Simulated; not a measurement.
# K2GaAgBr6: single-point calculation

System: K2GaAgBr6 (10 atoms in the cell).
Method: DFT r2SCAN, scalar-relativistic, plane waves, PAW, no spin polarisation.

The structure derives from a Materials Project entry. Figures and captions count atoms from 1; the log counts them from 0 in places.

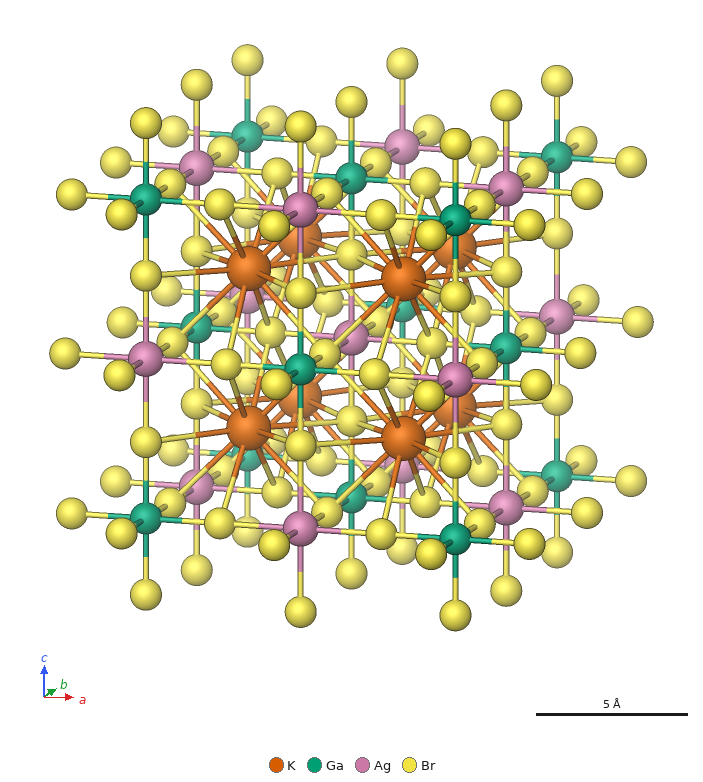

**Figure 1.** The input geometry (ball-and-stick view of the cell 4 times as large as that of the calculation, set on its symmetry axes, seen slightly off an axis; bonded neighbours outside the cell are drawn too). An atom can appear more than once, as a periodic image.

**Key numbers**

- outcome: converged
- space group (tolerance 0.01 Å): Fm-3m (225)
- electrons treated: 92
- free energy: −31248.4243 eV
- Fermi energy: 2.914 eV
- gap on the k-point mesh: 0.40 eV
- pressure: −1.18 GPa
- largest force (length of the vector): 0.153 eV/Å
- hardware: 2 threads of Arm Neoverse N1, 98 GiB of memory available, shared host
- wall time: 66 s (CPU time 2.2 min)
- peak memory: 1.6 GiB

**The input**
```yaml
crystal:
  lattice:
    - [0.0, 5.410677, 5.410677]
    - [5.410677, 0.0, 5.410677]
    - [5.410677, 5.410677, 0.0]
  atoms:
    - { symbol: K, position: [0.75, 0.75, 0.75] }
    - { symbol: K, position: [0.25, 0.25, 0.25] }
    - { symbol: Ga, position: [0.0, 0.0, 0.0] }
    - { symbol: Ag, position: [0.5, 0.5, 0.5] }
    - { symbol: Br, position: [0.76082, 0.23918, 0.23918] }
    - { symbol: Br, position: [0.23918, 0.23918, 0.76082] }
    - { symbol: Br, position: [0.23918, 0.76082, 0.76082] }
    - { symbol: Br, position: [0.23918, 0.76082, 0.23918] }
    - { symbol: Br, position: [0.76082, 0.23918, 0.76082] }
    - { symbol: Br, position: [0.76082, 0.76082, 0.23918] }
basis:
  ecutwfc: 500
  fft_grid_basis: typed
kpoints:
  mp_grid: { grid: [4, 4, 4] }
hamiltonian:
  xc: r2scan
  pseudopotentials: { kind: paw }
scf:
  occupations: { method: gaussian, width: 0.05 }
output:
  forces: true
  stress: true
  eigenvalues: true
  bader: true
  write_density: true
  volumetric_format: npy
```

Launch command:
```bash
dft run input.yaml --threads 2 --pin off --max-ram 4096MiB --backend cpu --events-out ev --progress --plain --runs-dir out
```

**Output**
```
Engine: dft, aarch64-unknown-linux-gnu
Pseudopotentials: kind: paw
Pseudopotential: K, paw, valence charge 9, recommended cutoff 500 eV (meta_gga), K.paw
Pseudopotential: Ga, paw, valence charge 13, recommended cutoff 500 eV (meta_gga), Ga.paw
Pseudopotential: Ag, paw, valence charge 19, recommended cutoff 500 eV (meta_gga), Ag.paw
Pseudopotential: Br, paw, valence charge 7, recommended cutoff 500 eV (meta_gga), Br.paw
Functional definition: r2SCAN
  parameter k0 = 0.174
  parameter k1 = 0.065
  parameter a1 = 4.9479
  exchange = r2scan_x(k0 = k0, k1 = k1, a1 = a1)
  correlation = r2scan_c
Crystal: 10 atoms, lattice volume = 316.800 Å³
Basis set: ecut = 500 eV, 7991 PW (Γ), exchange–correlation on 240×240×240 points (64 copies of the dense FFT grid, shifted against one another)
Bands: 56, of which v1, the nominal top of the filled ones, is band 46 counted from 1 (45 counted from 0)
Symmetry: 48 space group operations
Space group: Fm-3m (ITA 225), of the structure as read, at distance tolerance 6.8e-5 Å
k-points: 8 of 64
Non-local potential: K, projectors of the file, l = 0: 3, l = 1: 2, l = 2: 2
Non-local potential: Ga, projectors of the file, l = 0: 2, l = 1: 2, l = 2: 3, l = 3: 1
Non-local potential: Ag, projectors of the file, l = 0: 3, l = 1: 2, l = 2: 2, l = 3: 1
Non-local potential: Br, projectors of the file, l = 0: 2, l = 1: 2, l = 2: 2
PAW form: soft (Blöchl's): semilocal exchange-correlation on the pseudo side does not see the compensation charge
PAW frozen core: K, regenerated for the run's functional (the file was generated under x = pbe(κ = 0.804, μ = 0.2195149727645171), c = pbe(β = 0.06672455060314922))
PAW frozen core: Ga, regenerated for the run's functional (the file was generated under x = pbe(κ = 0.804, μ = 0.2195149727645171), c = pbe(β = 0.06672455060314922))
PAW frozen core: Ag, regenerated for the run's functional (the file was generated under x = pbe(κ = 0.804, μ = 0.2195149727645171), c = pbe(β = 0.06672455060314922))
PAW frozen core: Br, regenerated for the run's functional (the file was generated under x = pbe(κ = 0.804, μ = 0.2195149727645171), c = pbe(β = 0.06672455060314922))
PAW one-centre angular grid: K, 302 points (default); XC on 160 Gauss nodes
PAW one-centre angular grid: Ga, 590 points (default); XC on 160 Gauss nodes
PAW one-centre angular grid: Ag, 590 points (default); XC on 160 Gauss nodes
PAW one-centre angular grid: Br, 302 points (default); XC on 160 Gauss nodes
Initial density: superposition of atomic densities (neutral atoms: chi_scale 0, normalization atom), corrected by the library's trained network
Initial wavefunctions: pseudopotential atomic-orbital guess
Functional: x = r2scan, c = r2scan; τ floored in thin density (d = 2e-4 eV/Å³)
SCF iter   1: F=—  HF=-31248.388010 eV  |F-HF|=—  |Δ(HF+E_count)|=         —  Δρ=6.12e-3  dr2=9.65e-2  dr2_τ=2.10e-2  ethr=1.77e-3  ⟨swp⟩=8.5  Hψ=2037  notcnv=0  defer=9
preconditioner: auto → Resta (q_TF=auto, 2.220 Å⁻¹)  ε∞=2.9  [insulator: Δε(μ)=0.482 eV  Ē_g=13.400 eV  σ=0.050 eV  W_gap=1.00  n_scr=58 (ndim 8)  ℏωp=18.7 eV  f_vac=0.068  D(μ)=0.00/eV (n_scr^D=0)  ε∞_Penn≈2.9]
SCF iter   2: F=—  HF=-31248.422020 eV  |F-HF|=—  |Δ(HF+E_count)|=   3.40e-2  Δρ=2.44e-3  dr2=1.06e-2  dr2_τ=1.48e-3  ethr=1.05e-4  ⟨swp⟩=3.2  Hψ=1016  notcnv=0  defer=28
SCF iter   3: F=—  HF=-31248.423718 eV  |F-HF|=—  |Δ(HF+E_count)|=   1.70e-3  Δρ=1.06e-3  dr2=2.35e-3  dr2_τ=8.28e-5  ethr=1.15e-5  ⟨swp⟩=2.2  Hψ=715  notcnv=0  defer=12
automatic band count: iteration 3 solves 54 bands in place of 56: the levels show a gap, and the empty bands left out lie too high to hold charge; the band table lists the bands solved (type scf.n_extra_bands for more)
SCF iter   4: F=—  HF=-31248.423932 eV  |F-HF|=—  |Δ(HF+E_count)|=   2.14e-4  Δρ=1.56e-4  dr2=7.30e-5  dr2_τ=5.20e-6  ethr=2.55e-6  ⟨swp⟩=2.0  Hψ=634  notcnv=0  defer=12
SCF iter   5: F=—  HF=-31248.424250 eV  |F-HF|=—  |Δ(HF+E_count)|=   3.18e-4  Δρ=4.39e-5  dr2=4.71e-6  dr2_τ=4.03e-7  ethr=7.93e-8  ⟨swp⟩=2.0  Hψ=628  notcnv=0  defer=12
SCF iter   6: F=—  HF=-31248.424252 eV  |F-HF|=—  |Δ(HF+E_count)|=   1.85e-6  Δρ=8.25e-6  dr2=2.26e-7  dr2_τ=2.56e-8  ethr=5.12e-9  ⟨swp⟩=2.0  Hψ=781  notcnv=0  defer=12
SCF iter   7: F=—  HF=-31248.424252 eV  |F-HF|=—  |Δ(HF+E_count)|=   1.54e-8  Δρ=4.54e-6  dr2=1.00e-7  dr2_τ=3.25e-9  ethr=1.09e-10  ⟨swp⟩=11.6  Hψ=2306  notcnv=0
SCF iter   8: F=-31248.424252 eV  HF=-31248.424252 eV  |F-HF|=4.49e-9  |Δ(HF+E_count)|=   1.49e-8  Δρ=1.30e-6  dr2=7.75e-9  dr2_τ=4.89e-10  ethr=1.09e-10  ⟨swp⟩=4.0  Hψ=1520  notcnv=0
SCF 1 converged in 8 iterations: F = -31248.424252 eV  dr2 = 7.75e-9
  greatest PAW one-centre occupation: 1.002 electrons in one spin orbital (limit 2), on the Ag atom at site 3 (counted from 0), in its partial waves of l = 1
```

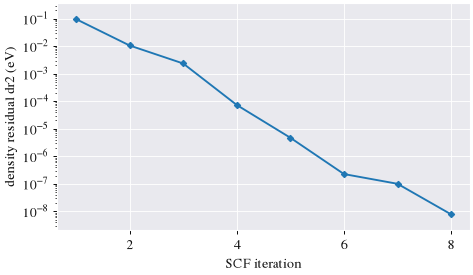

**Figure 2.** Convergence of the self-consistent field: density residual dr2 against the SCF iteration. The residual falls at every step.

```
SCF converged after 8 iterations
Free energy (F): -31248.424252 eV
Harris-Foulkes:  -31248.424252 eV  (|F-HF|=4.49e-9)
Internal energy: -31248.424252 eV  (E = F + TS)
E sigma→0 (E₀):  -31248.424252 eV
Fermi energy:    2.913651 eV
--- Per-component energies (eV) ---
  E_band       = -956.614855
  E_kinetic    = 1951.806084
  E_local      = -9350.483923  (includes V_loc(G=0)·N_el)
  E_nonlocal   = 961.534320
  E_hartree    = 3880.330889
  E_xc         = -2008.953304
  E_vxc        = -1376.300866  (∫ρ·V_xc dr)
  E_paw        = -21133.024639  (= ΣΔE_a)
  E_vpaw       = -982.835883  (= ΣTr[D̂ρ^β])
  E_aug_tail   = 0.000025  (compensation charges beyond the density's cutoff)
  E_vtau       = 79.000449  (kinetic-family band-sum trace: ∫τ·v_τ [+ j·A + Jᵃ·Aᵃ] dr)
  E_ewald      = -5547.129791
  E_core_change = -2.503913  (= ΣΔE_core)
  E_smearing   = -0.000000  (= −TS)
  E_closure    = 0.000000  (closes the sum)
  Σ components = -31248.424252   (vs F -31248.424252, Δ=0.00e0)
--- Forces (eV/Å), atoms counted from 1 ---
  atom   1  K     -0.00000000     0.00000000     0.00000000
  atom   2  K      0.00000000    -0.00000000    -0.00000000
  atom   3  Ga     0.00000000    -0.00000000    -0.00000000
  atom   4  Ag     0.00000000     0.00000000    -0.00000000
  atom   5  Br    -0.15348376    -0.00000000     0.00000000
  atom   6  Br     0.00000000    -0.00000000    -0.15348376
  atom   7  Br     0.15348376    -0.00000000     0.00000000
  atom   8  Br     0.00000000    -0.15348376     0.00000000
  atom   9  Br    -0.00000000     0.15348376     0.00000000
  atom  10  Br     0.00000000     0.00000000     0.15348376
  max |Σ_I F_I| component: 5.55e-17 eV/Å
--- Stress (GPa, compression-positive) ---
       -1.180484       0.000000       0.000000
        0.000000      -1.180484       0.000000
        0.000000       0.000000      -1.180484
  P = ⅓ Tr σ = -1.1805 GPa (-11.805 kbar)
--- Band table (eV; the first three rows and the last of 8) ---
  k-point 0: bands = ["-89.5702", "-52.2450", "-52.2450", "-52.2450", "-27.5665", "-27.5661", "-12.4983", "-12.4983", "-12.2528", "-12.2528", "-12.2528", "-11.9660", "-11.3548", "-11.3548", "-11.3548", "-10.9137", "-10.9137", "-10.2635", "-10.2635", "-10.2635", "-10.2565", "-10.2565", "-10.2565", "-3.6669", "-0.8687", "-0.8687", "-0.8687", "-0.5368", "-0.5368", "-0.3005", "-0.3005", "-0.3005", "0.8826", "0.8826", "0.8826", "1.5654", "1.5654", "1.5654", "1.7923", "1.7923", "1.7923", "2.3288", "2.3288", "2.3288", "2.7083", "2.7083", "3.1078", "7.2621", "8.1107", "8.1107", "8.1107", "8.3924", "9.1475", "9.1475"]
  k-point 1: bands = ["-89.5702", "-52.2450", "-52.2450", "-52.2450", "-27.5665", "-27.5661", "-12.5001", "-12.5001", "-12.2528", "-12.2528", "-12.2528", "-11.9165", "-11.4322", "-11.3387", "-11.3387", "-10.9364", "-10.9364", "-10.2592", "-10.2592", "-10.2532", "-10.2532", "-10.2513", "-10.2497", "-3.4767", "-1.1496", "-1.0716", "-1.0716", "-0.2206", "-0.2040", "-0.2040", "-0.0593", "-0.0593", "0.7244", "0.7909", "0.7909", "1.3642", "1.5009", "1.5009", "1.6558", "1.7641", "1.7641", "2.0532", "2.0532", "2.2133", "2.4307", "2.4307", "3.9468", "7.3589", "7.7908", "8.7646", "8.8918", "8.8918", "9.4984", "9.4984"]
  k-point 2: bands = ["-89.5702", "-52.2450", "-52.2450", "-52.2450", "-27.5663", "-27.5663", "-12.5019", "-12.5019", "-12.2528", "-12.2528", "-12.2528", "-11.8462", "-11.5291", "-11.3208", "-11.3208", "-10.9606", "-10.9606", "-10.2529", "-10.2529", "-10.2521", "-10.2521", "-10.2429", "-10.2404", "-3.2373", "-1.4686", "-1.1670", "-1.1670", "-0.0698", "-0.0645", "-0.0645", "0.3937", "0.4571", "0.4571", "0.9224", "0.9224", "0.9910", "0.9910", "1.2237", "1.4866", "1.4866", "1.8186", "2.0135", "2.0135", "2.0257", "2.2437", "2.2437", "4.8676", "6.4358", "8.6679", "8.9090", "9.9474", "9.9474", "10.1735", "10.1735"]
  k-point 7: bands = ["-89.5702", "-52.2450", "-52.2450", "-52.2450", "-27.5663", "-27.5663", "-12.5103", "-12.5005", "-12.2528", "-12.2528", "-12.2528", "-11.8237", "-11.4256", "-11.3733", "-11.3733", "-11.0213", "-10.9417", "-10.2543", "-10.2543", "-10.2480", "-10.2480", "-10.2376", "-10.2321", "-3.2602", "-1.2606", "-0.5937", "-0.5937", "-0.4524", "-0.1349", "-0.1349", "-0.1015", "0.0303", "0.6766", "0.6766", "0.9365", "1.0464", "1.0892", "1.1359", "1.1359", "1.6179", "1.6179", "1.8764", "1.8782", "2.0390", "2.0390", "2.2630", "5.7151", "7.5490", "9.2018", "9.2018", "9.6520", "9.6520", "9.7459", "9.8850"]
--- Bader charges: 10 sites ---
  site symbol  charge [e]  shift [e]
     0      K      0.9053     0.0000
     1      K      0.9053     0.0000
     2     Ga      1.3961     0.0003
     3     Ag      0.5867     0.0001
     4     Br     -0.6322     0.0001
     5     Br     -0.6322     0.0001
     6     Br     -0.6322     0.0001
     7     Br     -0.6322     0.0001
     8     Br     -0.6322     0.0001
     9     Br     -0.6322     0.0001
  estimated error of the sums over rays = 4.6e-4 e
```

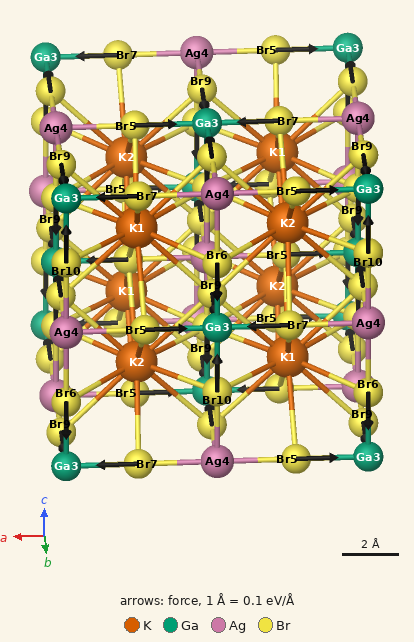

**Figure 3.** Forces on the atoms as black arrows (ball-and-stick view of the cell 4 times as large as that of the calculation, set on its symmetry axes, seen at an oblique angle; atoms are numbered from 1 in the order of the input). The largest act on all 6 Br atoms (0.15 eV/Å). The geometry is not a stationary point of this energy.

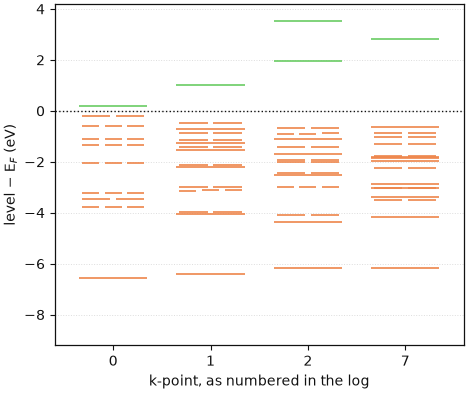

**Figure 4.** Kohn–Sham levels near the Fermi level (dotted) at the few k-points that the log prints; levels within 0.02 eV of each other stand side by side. Among these points the highest filled and lowest empty levels are 0.40 eV apart, which is the gap on the mesh.
